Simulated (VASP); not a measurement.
# LaPt₂: electron bands, by element

LaPt₂ (space group Fd3̄m, No. 227), a = 7.774 Å. A PBEsol calculation with spin–orbit coupling by VASP (6 × 6 × 6 k-points). The size of the dots shows how much of each state lies on each element, as shares of the weight projected on atoms.

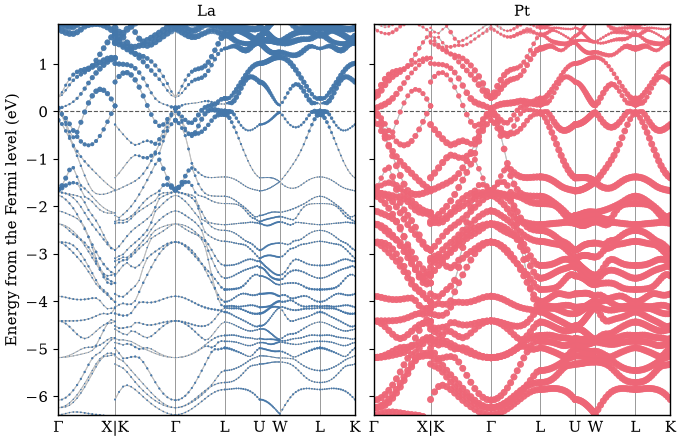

Within 0.3 eV of the Fermi level the states on these lines have 72 % of their weight on Pt and 28 % on La.

Measured cost: 12 min on 4 MPI ranks of Intel Xeon Platinum 8124M at 3.00GHz (Skylake/Cascade Lake), shared host (VASP, SCF and bands, PBEsol, spin-orbit, LaPt2, 6 atoms, k-mesh 6×6×6, cutoff 400 eV).
